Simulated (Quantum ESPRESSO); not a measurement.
# The crystal structure of NaTiO₂

NaTiO₂, trigonal, space group R3̄m (No. 166), with a = 2.934 Å and c = 16.313 Å. The picture shows the structure after relaxing cell and atoms with PBEsol with D3(BJ) dispersion in Quantum ESPRESSO.

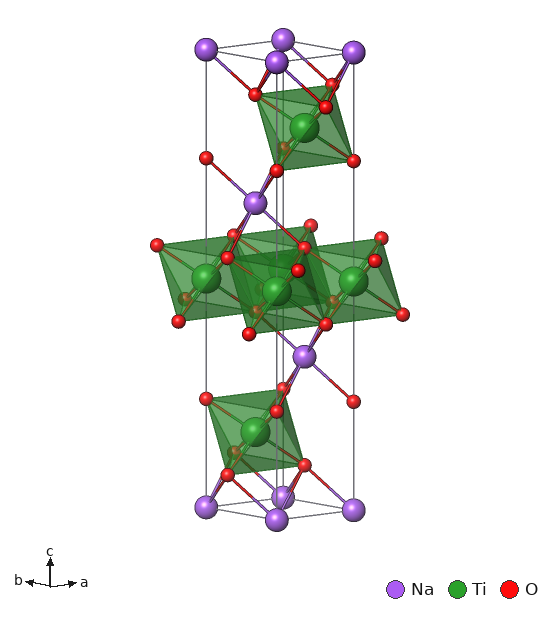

The Ti atoms sit inside the shaded polyhedra. Thin lines mark the conventional cell. Atoms beyond the cell are drawn where they complete the neighbours of those inside.

Each Na has six O neighbours, 2.31 Å away. Around each Ti lie six O, at the corners of an octahedron, 2.05 Å away. The TiO₆ octahedra share edges with one another. Each O is bound to three Na and three Ti. Taken together, the bonds run through the whole crystal in three dimensions.

The conventional cell holds 3 formula units in 121.6 Å³, which makes a density of 4.21 g/cm³. Whether NaTiO₂ takes this structure at room conditions isn't tested here.

Run time: 3.7 min on 8 MPI ranks of Arm Neoverse V1, shared host (Quantum ESPRESSO's pw.x, cell relaxation, PBEsol+D3(BJ), NaTiO2, 4 atoms, k-mesh 12×12×12, cutoff 612.3 eV).

[This study's Quantum ESPRESSO runs used version 7.5.]
